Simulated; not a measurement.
# How ruthenium reflects light

Ruthenium (Ru) in the hexagonal space group P6₃/mmc; a = 2.706 Å and c = 4.282 Å. The response was computed with PBE, for independent particles, on a mesh of 18 × 18 × 10 k-points. The carriers enter as a Drude term with a damping of 0.05 eV, which is set by hand. The field points along the optic axis.

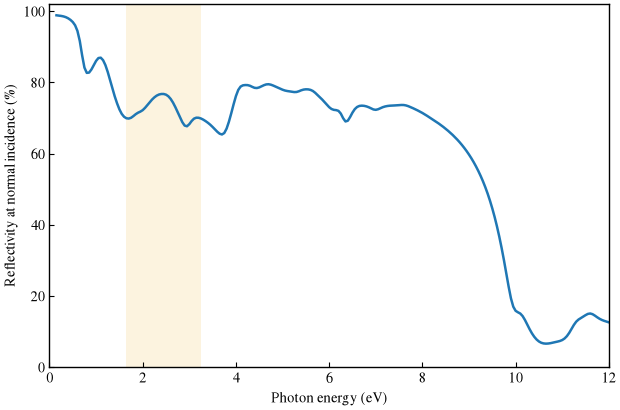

At 0.5 eV the metal reflects 97 % of the light. Within the visible range (shaded) the value runs between 68 and 77 %. Reflectivity falls under one half at 9.4 eV. The carriers alone would have a plasma energy of 9.4 eV; transitions between bands shape the curve as well.

Local fields are left out.

The run (SCF and optical response, PBE, Ru, 2 atoms, k-mesh 13×13×7, cutoff 420 eV, dense mesh 18×18×10) took 52 s on 4 threads of Arm Neoverse V1, shared host.
